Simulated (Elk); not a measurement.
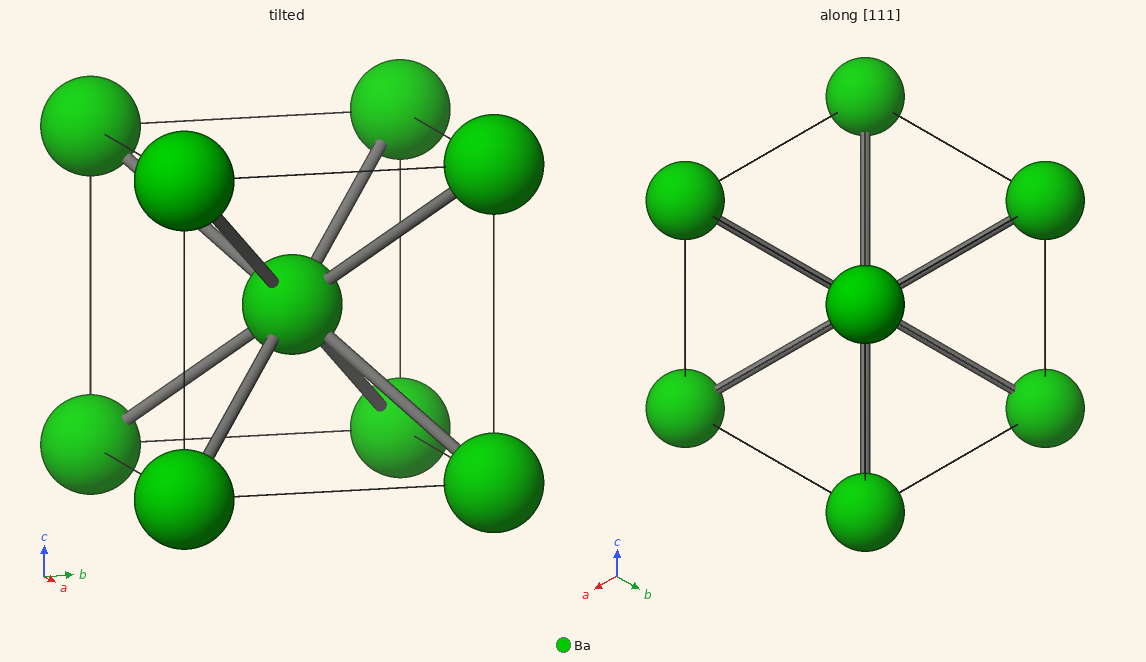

Ball-and-stick representation of a periodic structure, projected slightly off an axis and along [111]. The conventional unit cell is drawn as a box. Cell: a = 5.000 Å, b = 5.000 Å, c = 5.000 Å, α = 90.00°, β = 90.00°, γ = 90.00°.

Describe the crystal.

- The element is barium.
- The structure has Im-3m (No. 229) symmetry and a body-centred cubic lattice.
- In terms of structure types, this is body-centred cubic (W type).
- The cell holds two atoms.
- About every Ba there are eight Ba in a cubic arrangement at about 4.3 Å.
- The bonds build a three-dimensional framework.

Starting structure: a measured structure from the Crystallography Open Database. Earlier steps of the study may have refined or changed the cell and positions. It was run through Elk as a DFT input.

Run time: the Elk run behind this took 15 s of wall time on one thread of Arm Neoverse V2. Launch command: `OMP_NUM_THREADS=1 elk`. The host was shared with other jobs.
